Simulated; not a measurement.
# Au: a listed cell, distorted in several ways

A set of self-consistent runs on Au under distortions along a subgroup's directions, swapped elements, distortions that keep the symmetry, to map its energy surface near the listed cell.

Program: an electronic-structure code. Level of theory: DFT PBEsol, scalar-relativistic, plane waves, PAW. These are calculated values, not measurements.

### 1 The structure to begin with

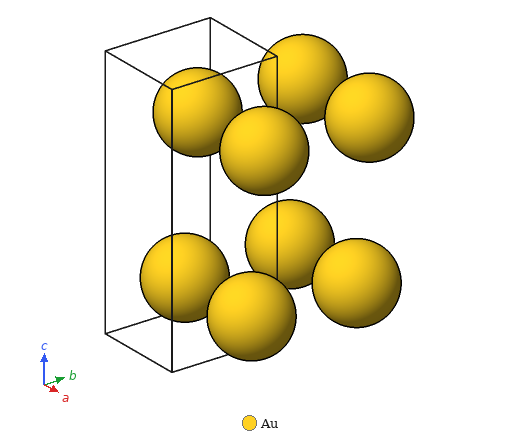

The starting structure, seen slightly off an axis (gold amber). 2×2×1 cells are drawn. Atoms on the faces are drawn again on the opposite ones.

Coordinates:

```
Au
1.0
     2.90000    0.00000    0.00000
    -1.45000    2.51147    0.00000
     0.00000    0.00000    4.88000
Au
2
Direct
  0.33333 0.66667 0.75000
  0.66667 0.33333 0.25000
```

The structure comes from the Crystallography Open Database.

### 2 A distortion that keeps the symmetry

The change: strain xx, yy, zz, yz, xz, xy = +2.5, +2.5, +8.5, +0.0, +0.0, +0.0 %.

input.yaml

```yaml
crystal:
  lattice:
    - [2.9729333704, 0.0, 0.0]
    - [-1.4864666852, 2.5746358226, 0.0]
    - [0.0, 0.0, 5.295532]
  atoms:
    - { symbol: Au, position: [0.3333333333, 0.6666666667, 0.75] }
    - { symbol: Au, position: [0.6666666667, 0.3333333333, 0.25] }
basis:
  ecutwfc: 420
kpoints:
  mp_grid: { grid: [18, 18, 10] }
hamiltonian:
  xc: pbesol
scf:
  occupations: { method: gaussian, width: 0.1 }
output:
  forces: true
  stress: true
  eigenvalues: true
```

Run with:

```sh
$ dft run input.yaml --threads 1 --pin off --max-ram 1331MiB --backend cpu --events-out ev --progress --plain --runs-dir out
```

The program printed, shortened:

```text
Warning: RAYON_NUM_THREADS=1 ignored (pool sized by the plan → 1); use --threads N
[...]
Pseudopotentials: kind: paw
Pseudopotential: Au, paw, valence charge 19, recommended cutoff 420 eV (normal), Au.paw
Functional definition: PBEsol
[...]
Crystal: 2 atoms, lattice volume = 40.533 Å³
Basis set: ecut = 420 eV, 761 PW (Γ), exchange–correlation on 40×40×72 points (8 copies of the dense FFT grid, shifted against one another)
Bands: 23, of which v1, the nominal top of the filled ones, is band 19 counted from 1 (18 counted from 0)
Symmetry: 24 space group operations
Space group: P63/mmc (ITA 194), of the structure as read, at distance tolerance 3.4e-5 Å
k-points: 222 of 3240
[...]
SCF iter   1: F=—  HF=-26013.752226 eV  |F-HF|=—  |Δ(HF+E_count)|=         —  Δρ=6.61e-3  dr2=1.85e-2  ethr=1.77e-3  ⟨swp⟩=4.7  Hψ=19031  notcnv=0
[...]
SCF iter   6: F=-26013.747858 eV  HF=-26013.747858 eV  |F-HF|=2.98e-10  |Δ(HF+E_count)|=   6.55e-8  Δρ=6.86e-6  dr2=1.79e-8  ethr=2.63e-10  ⟨swp⟩=5.3  Hψ=19393  notcnv=0
[...]
SCF converged after 6 iterations
Free energy (F): -26013.747858 eV
[...]
E sigma→0 (E₀):  -26013.745922 eV
Entropy (-TS):   -0.003872 eV (-1.936 meV/atom)
Fermi energy:    16.079909 eV
[...]
--- Forces (eV/Å), atoms counted from 1 ---
  atom   1  Au     0.00000000     0.00000000     0.00000000
  atom   2  Au     0.00000000    -0.00000000     0.00000000
[...]
--- Stress (GPa, compression-positive) ---
      -17.690221      -0.000000       0.000000
       -0.000000     -17.690221       0.000000
        0.000000       0.000000     -16.940966
  P = ⅓ Tr σ = -17.4405 GPa (-174.405 kbar)
--- Band table (eV; the first three rows and the last of 222) ---
  k-point 0: bands = ["-88.8716", "-88.8689", "-40.2703", "-40.2278", "-40.2278", "-40.2184", "-40.2184", "-40.1933", "7.8078", "9.8503", "11.8245", "12.2531", "12.2531", "12.4303", "12.4303", "13.2633", "13.2633", "14.0666", "14.0666", "15.3224", "17.3556", "30.2223", "30.8674"]
[...]
```

It took 22 s on 1 thread of an x86-64 CPU, shared host; peak memory 0.43 GiB.

### 3 Substitution of an element: Au → Pt, probe on a coarse mesh

What differs from the listed cell: Pt takes all sites of Au, and lengths are scaled by 1.000 as a first guess of the size; strain xx, yy, zz, yz, xz, xy = +4.7, +4.7, -4.3, +0.0, +0.0, +0.0 %.

input.yaml

```yaml
crystal:
  lattice:
    - [3.0355153361, 0.0, 0.0]
    - [-1.5177576681, 2.6288333947, 0.0]
    - [0.0, 0.0, 4.6688424]
  atoms:
    - { symbol: Pt, position: [0.3333333333, 0.6666666667, 0.75] }
    - { symbol: Pt, position: [0.6666666667, 0.3333333333, 0.25] }
basis:
  ecutwfc: 420
kpoints:
  mp_grid: { grid: [6, 6, 4] }
hamiltonian:
  xc: pbesol
scf:
  occupations: { method: gaussian, width: 0.1 }
output:
  forces: true
  stress: true
  eigenvalues: true
```

Run with:

```sh
$ dft run input.yaml --threads 1 --pin off --max-ram 1331MiB --backend cpu --events-out ev --progress --plain --runs-dir out
```

The program printed, shortened:

```text
[...]
SCF converged after 6 iterations
Free energy (F): -24766.584505 eV
[...]
E sigma→0 (E₀):  -24766.567928 eV
Entropy (-TS):   -0.033154 eV (-16.577 meV/atom)
Fermi energy:    17.368295 eV
[...]
--- Forces (eV/Å), atoms counted from 1 ---
  atom   1  Pt     0.00000000     0.00000000    -0.00000000
  atom   2  Pt     0.00000000    -0.00000000     0.00000000
[...]
--- Stress (GPa, compression-positive) ---
      -33.469125       0.000000      -0.000000
        0.000000     -33.469125      -0.000000
       -0.000000      -0.000000     -31.032372
  P = ⅓ Tr σ = -32.6569 GPa (-326.569 kbar)
--- Band table (eV; the first three rows and the last of 21) ---
  k-point 0: bands = ["-80.4961", "-80.4810", "-34.8245", "-34.5754", "-34.5704", "-34.5704", "-34.5250", "-34.5250", "9.1914", "12.0675", "14.7839", "14.7839", "15.0029", "15.2159", "15.2159", "15.3130", "15.3130", "17.1252", "17.1252", "18.0252", "22.4071", "31.8402"]
[...]
```

Run time: 3.8 s. Hardware: 1 thread of an x86-64 CPU, shared host; peak memory 0.3 GiB.

### 4 One element swapped: Au → Pt

Changes to input.yaml since step 3:

```diff
@@ -11,3 +11,3 @@
 kpoints:
-  mp_grid: { grid: [6, 6, 4] }
+  mp_grid: { grid: [15, 15, 10] }
 hamiltonian:
```

Run with:

```sh
$ dft run input.yaml --threads 1 --pin off --max-ram 1331MiB --backend cpu --events-out ev --progress --plain --runs-dir out
```

The program printed, shortened:

```text
Warning: RAYON_NUM_THREADS=1 ignored (pool sized by the plan → 1); use --threads N
[...]
[... 1 set-up line as earlier in the session ...]
Pseudopotential: Pt, paw, valence charge 18, recommended cutoff 420 eV (normal), Pt.paw
[... 1 set-up line as earlier in the session ...]
[...]
Crystal: 2 atoms, lattice volume = 37.257 Å³
Basis set: ecut = 420 eV, 711 PW (Γ), exchange–correlation on 48×48×64 points (8 copies of the dense FFT grid, shifted against one another)
Bands: 22, of which v1, the nominal top of the filled ones, is band 18 counted from 1 (17 counted from 0)
[... 1 set-up line as earlier in the session ...]
Space group: P63/mmc (ITA 194), of the structure as read, at distance tolerance 3.3e-5 Å
k-points: 162 of 2250
[...]
SCF iter   1: F=—  HF=-24766.543850 eV  |F-HF|=—  |Δ(HF+E_count)|=         —  Δρ=8.60e-3  dr2=2.29e-2  ethr=1.77e-3  ⟨swp⟩=4.8  Hψ=13280  notcnv=0
[...]
SCF iter   6: F=-24766.539128 eV  HF=-24766.539128 eV  |F-HF|=3.04e-9  |Δ(HF+E_count)|=   3.20e-8  Δρ=7.23e-6  dr2=1.67e-8  ethr=2.78e-10  ⟨swp⟩=4.0  Hψ=11823  notcnv=0
[...]
SCF converged after 6 iterations
Free energy (F): -24766.539128 eV
[...]
E sigma→0 (E₀):  -24766.523001 eV
Entropy (-TS):   -0.032254 eV (-16.127 meV/atom)
Fermi energy:    17.354178 eV
[...]
--- Forces (eV/Å), atoms counted from 1 ---
  atom   1  Pt    -0.00000000     0.00000000    -0.00000000
  atom   2  Pt    -0.00000000    -0.00000000     0.00000000
[...]
--- Stress (GPa, compression-positive) ---
      -33.063932       0.000000      -0.000000
       -0.000000     -33.063932      -0.000000
       -0.000000      -0.000000     -31.068784
  P = ⅓ Tr σ = -32.3989 GPa (-323.989 kbar)
--- Band table (eV; the first three rows and the last of 162) ---
  k-point 0: bands = ["-80.4969", "-80.4818", "-34.8264", "-34.5775", "-34.5707", "-34.5707", "-34.5253", "-34.5253", "9.1914", "12.0631", "14.7814", "14.7814", "15.0015", "15.2133", "15.2133", "15.3147", "15.3147", "17.1263", "17.1263", "18.0283", "22.4079", "31.8362"]
[...]
```

It took 16 s on 1 thread of an x86-64 CPU, shared host; peak memory 0.4 GiB.

### 5 A distortion of lower symmetry

Against the listed cell: strain xx, yy, zz, yz, xz, xy = -2.1, -2.1, -0.6, +0.0, +0.0, +0.0 %; atoms moved by 0.25 Å root mean square, at most 0.25 Å.

input.yaml

```yaml
crystal:
  lattice:
    - [2.8389824438, 0.0, 0.0]
    - [-1.4194912219, 2.4586309173, 0.0]
    - [0.0, 0.0, 4.8505248]
  atoms:
    - { symbol: Au, position: [0.3333333333, 0.6666666667, 0.6987704918] }
    - { symbol: Au, position: [0.6666666667, 0.3333333333, 0.3012295082] }
basis:
  ecutwfc: 420
kpoints:
  mp_grid: { grid: [15, 15, 8] }
hamiltonian:
  xc: pbesol
scf:
  occupations: { method: gaussian, width: 0.1 }
output:
  forces: true
  stress: true
  eigenvalues: true
```

Run with:

```sh
$ dft run input.yaml --threads 1 --pin off --max-ram 1331MiB --backend cpu --events-out ev --progress --plain --runs-dir out
```

The program printed, shortened:

```text
Warning: RAYON_NUM_THREADS=1 ignored (pool sized by the plan → 1); use --threads N
[...]
[... 3 set-up lines as earlier in the session ...]
[...]
Crystal: 2 atoms, lattice volume = 33.857 Å³
Basis set: ecut = 420 eV, 665 PW (Γ), exchange–correlation on 40×40×72 points (8 copies of the dense FFT grid, shifted against one another)
Bands: 23, of which v1, the nominal top of the filled ones, is band 19 counted from 1 (18 counted from 0)
Symmetry: 12 space group operations
Space group: P-3m1 (ITA 164), of the structure as read, at distance tolerance 3.2e-5 Å
k-points: 192 of 1800
[...]
SCF iter   1: F=—  HF=-26013.040539 eV  |F-HF|=—  |Δ(HF+E_count)|=         —  Δρ=7.04e-3  dr2=1.46e-2  ethr=1.77e-3  ⟨swp⟩=4.7  Hψ=16756  notcnv=0
[...]
SCF iter   6: F=-26013.037118 eV  HF=-26013.037118 eV  |F-HF|=3.19e-9  |Δ(HF+E_count)|=   3.26e-8  Δρ=6.53e-6  dr2=1.51e-8  ethr=2.63e-10  ⟨swp⟩=5.4  Hψ=17390  notcnv=0
[...]
SCF converged after 6 iterations
Free energy (F): -26013.037118 eV
[...]
E sigma→0 (E₀):  -26013.036307 eV
Entropy (-TS):   -0.001623 eV (-0.811 meV/atom)
Fermi energy:    20.703601 eV
[...]
--- Forces (eV/Å), atoms counted from 1 ---
  atom   1  Au     0.00000000     0.00000000     5.65802133
  atom   2  Au    -0.00000000    -0.00000000    -5.65802133
[...]
--- Stress (GPa, compression-positive) ---
       22.423152       0.000000       0.000000
        0.000000      22.423152       0.000000
        0.000000       0.000000      37.319989
  P = ⅓ Tr σ = 27.3888 GPa (273.888 kbar)
--- Band table (eV; the first three rows and the last of 192) ---
  k-point 0: bands = ["-84.9660", "-84.9226", "-36.6211", "-36.3271", "-36.3271", "-36.2228", "-36.2228", "-36.1886", "10.2741", "12.5791", "15.4118", "15.4118", "15.4519", "15.4519", "16.0416", "17.3402", "17.3402", "18.8725", "18.8725", "19.8691", "22.2612", "34.6784", "37.3212"]
[...]
```

Wall time 19 s (1 thread of an x86-64 CPU, shared host); peak memory 0.41 GiB.

### 6 A distortion that keeps the symmetry

The change: strain xx, yy, zz, yz, xz, xy = -2.2, -2.2, -5.2, +0.0, +0.0, +0.0 %.

input.yaml

```yaml
crystal:
  lattice:
    - [2.8349224461, 0.0, 0.0]
    - [-1.417461223, 2.4551148561, 0.0]
    - [0.0, 0.0, 4.6240928]
  atoms:
    - { symbol: Au, position: [0.3333333333, 0.6666666667, 0.75] }
    - { symbol: Au, position: [0.6666666667, 0.3333333333, 0.25] }
basis:
  ecutwfc: 420
kpoints:
  mp_grid: { grid: [18, 18, 10] }
hamiltonian:
  xc: pbesol
scf:
  occupations: { method: gaussian, width: 0.1 }
output:
  forces: true
  stress: true
  eigenvalues: true
```

Run with:

```sh
$ dft run input.yaml --threads 1 --pin off --max-ram 1331MiB --backend cpu --events-out ev --progress --plain --runs-dir out
```

The program printed, shortened:

```text
Warning: RAYON_NUM_THREADS=1 ignored (pool sized by the plan → 1); use --threads N
[...]
[... 3 set-up lines as earlier in the session ...]
[...]
Crystal: 2 atoms, lattice volume = 32.184 Å³
Basis set: ecut = 420 eV, 627 PW (Γ), exchange–correlation on 40×40×64 points (8 copies of the dense FFT grid, shifted against one another)
Bands: 23, of which v1, the nominal top of the filled ones, is band 19 counted from 1 (18 counted from 0)
[... 1 set-up line as earlier in the session ...]
Space group: P63/mmc (ITA 194), of the structure as read, at distance tolerance 3.2e-5 Å
k-points: 222 of 3240
[...]
SCF iter   1: F=—  HF=-26014.117221 eV  |F-HF|=—  |Δ(HF+E_count)|=         —  Δρ=7.30e-3  dr2=1.52e-2  ethr=1.77e-3  ⟨swp⟩=4.4  Hψ=18960  notcnv=0
[...]
SCF iter   6: F=-26014.113586 eV  HF=-26014.113586 eV  |F-HF|=8.91e-10  |Δ(HF+E_count)|=   1.23e-8  Δρ=4.20e-6  dr2=4.99e-9  ethr=2.63e-10  ⟨swp⟩=4.8  Hψ=17811  notcnv=0
[...]
SCF converged after 6 iterations
Free energy (F): -26014.113586 eV
[...]
E sigma→0 (E₀):  -26014.111590 eV
Entropy (-TS):   -0.003993 eV (-1.997 meV/atom)
Fermi energy:    21.988808 eV
[...]
--- Forces (eV/Å), atoms counted from 1 ---
  atom   1  Au    -0.00000000     0.00000000     0.00000000
  atom   2  Au     0.00000000     0.00000000     0.00000000
[...]
--- Stress (GPa, compression-positive) ---
       10.478791      -0.000000       0.000000
       -0.000000      10.478791       0.000000
        0.000000       0.000000      13.578487
  P = ⅓ Tr σ = 11.5120 GPa (115.120 kbar)
--- Band table (eV; the first three rows and the last of 222) ---
  k-point 0: bands = ["-83.6146", "-83.5985", "-35.1712", "-34.9365", "-34.9365", "-34.8945", "-34.8945", "-34.8942", "11.5293", "14.1901", "17.0692", "17.1978", "17.1978", "17.5910", "17.5910", "18.1566", "18.1566", "19.8476", "19.8476", "20.7854", "25.4476", "36.3372", "38.1608"]
[...]
```

Run time: 20 s. Hardware: 1 thread of an x86-64 CPU, shared host; peak memory 0.41 GiB.

### 7 A distortion that keeps the symmetry

What differs from the listed cell: strain xx, yy, zz, yz, xz, xy = -4.0, -4.0, -1.0, +0.0, +0.0, +0.0 %.

Changes to input.yaml since step 6:

```diff
@@ -2,5 +2,5 @@
   lattice:
-    - [2.8349224461, 0.0, 0.0]
-    - [-1.417461223, 2.4551148561, 0.0]
-    - [0.0, 0.0, 4.6240928]
+    - [2.783882474, 0.0, 0.0]
+    - [-1.391941237, 2.4109129437, 0.0]
+    - [0.0, 0.0, 4.8310048]
   atoms:
@@ -20 +20,5 @@
   eigenvalues: true
+  write_density: true
+  write_potential: true
+  elf: true
+  volumetric_format: npy
```

Run with:

```sh
$ dft run input.yaml --threads 1 --pin off --max-ram 1331MiB --backend cpu --events-out ev --progress --plain --runs-dir out
```

The program printed, shortened:

```text
Warning: RAYON_NUM_THREADS=1 ignored (pool sized by the plan → 1); use --threads N
[...]
[... 3 set-up lines as earlier in the session ...]
[...]
Crystal: 2 atoms, lattice volume = 32.424 Å³
Basis set: ecut = 420 eV, 653 PW (Γ), exchange–correlation on 40×40×72 points (8 copies of the dense FFT grid, shifted against one another)
Bands: 23, of which v1, the nominal top of the filled ones, is band 19 counted from 1 (18 counted from 0)
[... 2 set-up lines as earlier in the session ...]
k-points: 222 of 3240
[...]
SCF iter   1: F=—  HF=-26014.127076 eV  |F-HF|=—  |Δ(HF+E_count)|=         —  Δρ=7.51e-3  dr2=1.67e-2  ethr=1.77e-3  ⟨swp⟩=4.4  Hψ=18948  notcnv=0
[...]
SCF iter   6: F=-26014.122954 eV  HF=-26014.122954 eV  |F-HF|=7.79e-10  |Δ(HF+E_count)|=   2.08e-8  Δρ=4.62e-6  dr2=5.58e-9  ethr=2.63e-10  ⟨swp⟩=7.8  Hψ=28999  notcnv=0
[...]
SCF converged after 6 iterations
Free energy (F): -26014.122954 eV
[...]
E sigma→0 (E₀):  -26014.121048 eV
Entropy (-TS):   -0.003810 eV (-1.905 meV/atom)
Fermi energy:    21.911986 eV
[...]
--- Forces (eV/Å), atoms counted from 1 ---
  atom   1  Au     0.00000000     0.00000000     0.00000000
  atom   2  Au    -0.00000000    -0.00000000     0.00000000
[...]
--- Stress (GPa, compression-positive) ---
       11.655294       0.000000       0.000000
       -0.000000      11.655294       0.000000
        0.000000       0.000000       7.380560
  P = ⅓ Tr σ = 10.2304 GPa (102.304 kbar)
--- Band table (eV; the first three rows and the last of 222) ---
  k-point 0: bands = ["-83.8266", "-83.8156", "-35.3167", "-35.1363", "-35.1363", "-35.1088", "-35.1088", "-35.0980", "11.3882", "13.8328", "16.4942", "16.9847", "16.9847", "17.2874", "17.2874", "18.3061", "18.3061", "19.6372", "19.6372", "20.1587", "24.3765", "36.4777", "36.9109"]
[...]
```

Wall time 27 s (1 thread of an x86-64 CPU, shared host); peak memory 0.41 GiB.

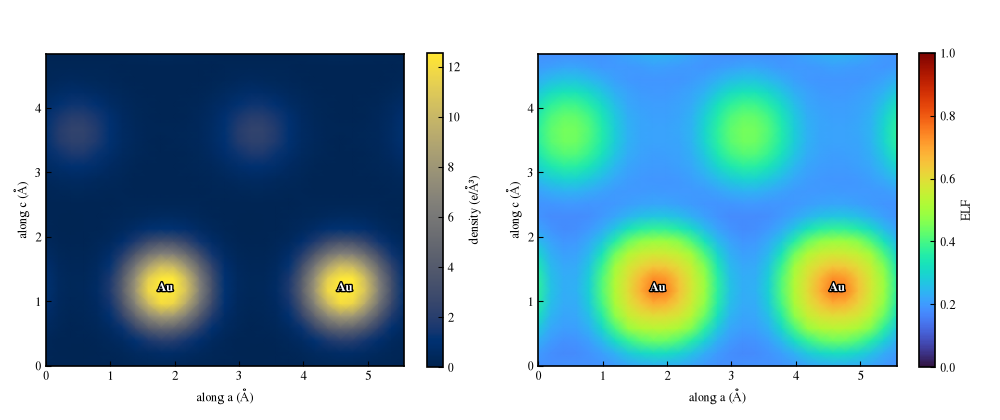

Density (left) and ELF (right) in the ac plane at y = 0.333 (fractional), which holds Au. Only atoms in the plane are labelled; the density scale stops at 12.55 e/Å³. Both are smooth PAW fields of the valence electrons: close to the nuclei they are not physical.

### 8 A distortion that keeps the symmetry

The change: strain xx, yy, zz, yz, xz, xy = -0.5, -0.5, +1.0, +0.0, +0.0, +0.0 %.

Changes to input.yaml since step 7:

```diff
@@ -2,5 +2,5 @@
   lattice:
-    - [2.783882474, 0.0, 0.0]
-    - [-1.391941237, 2.4109129437, 0.0]
-    - [0.0, 0.0, 4.8310048]
+    - [2.8841644191, 0.0, 0.0]
+    - [-1.4420822095, 2.4977596557, 0.0]
+    - [0.0, 0.0, 4.9265552]
   atoms:
@@ -20,5 +20 @@
   eigenvalues: true
-  write_density: true
-  write_potential: true
-  elf: true
-  volumetric_format: npy
```

Run with:

```sh
$ dft run input.yaml --threads 1 --pin off --max-ram 1331MiB --backend cpu --events-out ev --progress --plain --runs-dir out
```

The program printed, shortened:

```text
Warning: RAYON_NUM_THREADS=1 ignored (pool sized by the plan → 1); use --threads N
[...]
[... 3 set-up lines as earlier in the session ...]
[...]
Crystal: 2 atoms, lattice volume = 35.491 Å³
Basis set: ecut = 420 eV, 701 PW (Γ), exchange–correlation on 40×40×72 points (8 copies of the dense FFT grid, shifted against one another)
Bands: 23, of which v1, the nominal top of the filled ones, is band 19 counted from 1 (18 counted from 0)
[... 2 set-up lines as earlier in the session ...]
k-points: 222 of 3240
[...]
SCF iter   1: F=—  HF=-26014.154480 eV  |F-HF|=—  |Δ(HF+E_count)|=         —  Δρ=6.70e-3  dr2=1.49e-2  ethr=1.77e-3  ⟨swp⟩=4.5  Hψ=18969  notcnv=0
[...]
SCF iter   6: F=-26014.151141 eV  HF=-26014.151141 eV  |F-HF|=5.06e-10  |Δ(HF+E_count)|=   2.59e-8  Δρ=4.58e-6  dr2=7.16e-9  ethr=2.63e-10  ⟨swp⟩=4.7  Hψ=17727  notcnv=0
[...]
SCF converged after 6 iterations
Free energy (F): -26014.151141 eV
[...]
E sigma→0 (E₀):  -26014.148630 eV
Entropy (-TS):   -0.005022 eV (-2.511 meV/atom)
Fermi energy:    19.329303 eV
[...]
--- Forces (eV/Å), atoms counted from 1 ---
  atom   1  Au    -0.00000000    -0.00000000    -0.00000000
  atom   2  Au     0.00000000     0.00000000     0.00000000
[...]
--- Stress (GPa, compression-positive) ---
       -5.870971       0.000000      -0.000000
       -0.000000      -5.870971      -0.000000
       -0.000000      -0.000000      -6.411384
  P = ⅓ Tr σ = -6.0511 GPa (-60.511 kbar)
--- Band table (eV; the first three rows and the last of 222) ---
  k-point 0: bands = ["-86.0003", "-85.9929", "-37.4621", "-37.3342", "-37.3342", "-37.3127", "-37.3127", "-37.3024", "9.8355", "12.2217", "14.6208", "14.9707", "14.9707", "15.2441", "15.2441", "16.0177", "16.0177", "17.2252", "17.2252", "18.2022", "21.6269", "33.9416", "34.6187"]
[...]
```

It took 28 s on 1 thread of an x86-64 CPU, shared host; peak memory 0.42 GiB.

### 9 All points side by side

| step | case | energy (meV/atom) | pressure (GPa) | largest force (eV/Å) | gap on the mesh (eV) |
| --- | --- | --- | --- | --- | --- |
| 2 | a distortion that keeps the symmetry | +0.0 | -17.4 | 0.00 | 0.00 |
| 4 | one element swapped: Au → Pt | n/a | -32.4 | 0.00 | 0.00 |
| 5 | a distortion of lower symmetry | +354.8* | 27.4 | 5.66 | 0.00 |
| 6 | a distortion that keeps the symmetry | -182.8 | 11.5 | 0.00 | 0.00 |
| 7 | a distortion that keeps the symmetry | -187.6 | 10.2 | 0.00 | 0.00 |
| 8 | a distortion that keeps the symmetry | -201.4 | -6.1 | 0.00 | 0.00 |

Energies are counted from step 2, with the smearing taken to zero; a star marks another k mesh, which blurs the difference by a few meV. Other atoms or functionals have another zero of energy (n/a). A gap of 0.00 means a metal on the mesh.

What this shows: Among the distorted cells of the listed formula and level the largest force, 5.66 eV/Å, acts on Au1 in step 5. The distorted cells of the listed formula and level are metallic on the mesh. These runs have no spin-orbit coupling; with Au, Pt it would split and shift bands.
